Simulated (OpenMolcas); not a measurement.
# HF/3-21G (Cholesky decomposition) run of AsH3 (arsine)

What is the electrostatic solvation energy at fixed shape (PCM, methylenechloride) of AsH3 (arsine) at HF/3-21G (Cholesky decomposition)? 

The results are computed with OpenMolcas 26.06.

4 further runs of the same task are left out: 1 that didn't finish, 3 set aside as unsound or not needed.

**Experimental background.**

From NIST CCCBDB, for the gas: dipole moment 0.2 D.

The runs below are set against these values where they give the same quantity.

### 1 The structure to begin with

AsH3: 4 atoms, total charge 0, spin state singlet. SMILES: `[AsH3]`. The coordinates come from a PBE0-D4/def2-TZVP relaxation.

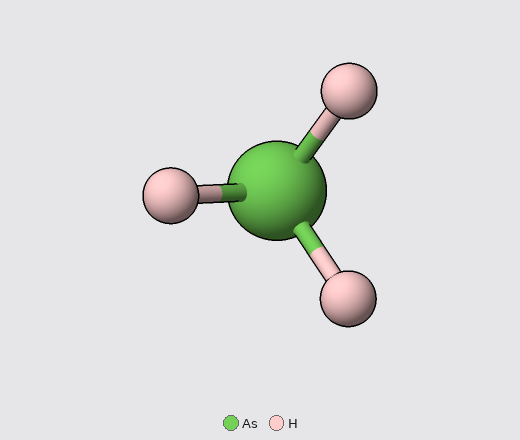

The structure, seen from a chosen angle (arsenic green, hydrogen pink).

### 2 The energy at HF/3-21G (Cholesky decomposition)

The input, test.inp:

```
>>> EXPORT MOLCAS_PRINT=2

&GATEWAY
  COORD
  4
  bohr
  As    -0.40780290     0.92143046    -0.65384524
  H      0.66121517     1.19109438     2.00197586
  H     -2.01822750    -1.33320178     0.11546227
  H      1.76481523    -0.77951203    -1.46359288
  BASIS=3-21G
  GROUP=NoSym

&SEWARD
  LOW

&SCF
  PRORBITALS=0
```

The run is started by

```bash
export MOLCAS_MEM=1860
pymolcas test.inp > test.log
```

The log of the run:

```text
--- Start Module: gateway ---
[...]
--- Stop Module: gateway /rc=_RC_ALL_IS_WELL_ ---
--- Start Module: seward ---
[...]
      Basis functions           29
--- Stop Module: seward /rc=_RC_ALL_IS_WELL_ ---
--- Start Module: scf ---
[...]
       Convergence after   8 Iterations
[...]
::    Total SCF energy                              -2225.1397080622
[...]
      Total spin, S                                     0.0000000000
[...]
      Total electronic charge=   36.000000
      Total            charge=   -0.000000
[...]
      Dipole Moment (debye):
      Origin of the operator (angstrom)=   -0.2046    0.4624   -0.3281
                   X=  1.8600E-01               Y= -4.2104E-01               Z=  2.9791E-01           Total=  5.4829E-01
      Quadrupole Moment (debye*angstrom):
[...]
--- Stop Module: scf /rc=_RC_ALL_IS_WELL_ ---
[...]
```

Run time: 1.4 s. Hardware: 1 thread of Arm Neoverse V2, shared host.

### 3 A single-point energy at HF/3-21G (Cholesky decomposition, PCM methylenechloride)

The input, test.inp:

```
* AsH3 Hartree-Fock
&GATEWAY
Coord
4
bohr
As    -0.40780290     0.92143046    -0.65384524
H      0.66121517     1.19109438     2.00197586
H     -2.01822750    -1.33320178     0.11546227
H      1.76481523    -0.77951203    -1.46359288
Basis=3-21G
Group=NoSym
RF-Input
PCM-Model
Solvent=methylenechloride
End of RF-Input
&SEWARD
Low
&SCF
Thresholds=1e-11 1e-08 1e-08 1e-06
PrOrbitals=0
```

The run is started by

```bash
export MOLCAS_MEM=1860
pymolcas test.inp > test.log
```

The log of the run:

```text
--- Start Module: gateway ---
[...]
--- Stop Module: gateway /rc=_RC_ALL_IS_WELL_ ---
--- Start Module: seward ---
[...]
      Basis functions           29
--- Stop Module: seward /rc=_RC_ALL_IS_WELL_ ---
--- Start Module: scf ---
[...]
       Convergence after  11 Iterations
[...]
::    Total SCF energy                              -2225.1401465081
[...]
      Total spin, S                                     0.0000000000
[...]
      Total electronic charge=   36.000000
      Total            charge=   -0.000000
[...]
      Dipole Moment (debye):
      Origin of the operator (angstrom)=   -0.2046    0.4624   -0.3281
                   X=  2.0332E-01               Y= -4.6036E-01               Z=  3.2563E-01           Total=  5.9942E-01
      Quadrupole Moment (debye*angstrom):
[...]
--- Stop Module: scf /rc=_RC_ALL_IS_WELL_ ---
[...]
```

Wall time 2 s (1 thread of Arm Neoverse V2, shared host).

### 4 Outcome

At HF/3-21G (Cholesky decomposition):

```
                                        quantity           value
                         gas phase: total energy  -2225.13971 Eh
                        gas phase: dipole moment          0.55 D
                          gas phase: HOMO energy       -10.23 eV
                          gas phase: LUMO energy         4.32 eV
                        gas phase: HOMO–LUMO gap        14.55 eV
            PCM, methylenechloride: total energy  -2225.14015 Eh
           PCM, methylenechloride: dipole moment          0.60 D
             PCM, methylenechloride: HOMO energy       -10.24 eV
             PCM, methylenechloride: LUMO energy         4.34 eV
           PCM, methylenechloride: HOMO–LUMO gap        14.58 eV
energy change from gas to solvent at fixed shape       -0.012 eV
```

What this shows: The solvent model (PCM, methylenechloride) lowers the energy by 0.01 eV (−1.2 kJ/mol) at the same shape. It holds the electrostatic part alone, without cavity or dispersion terms. At HF/3-21G: The measured dipole moment is 0.20 D (NIST CCCBDB); the computed value is 0.35 D (174 %) too high.
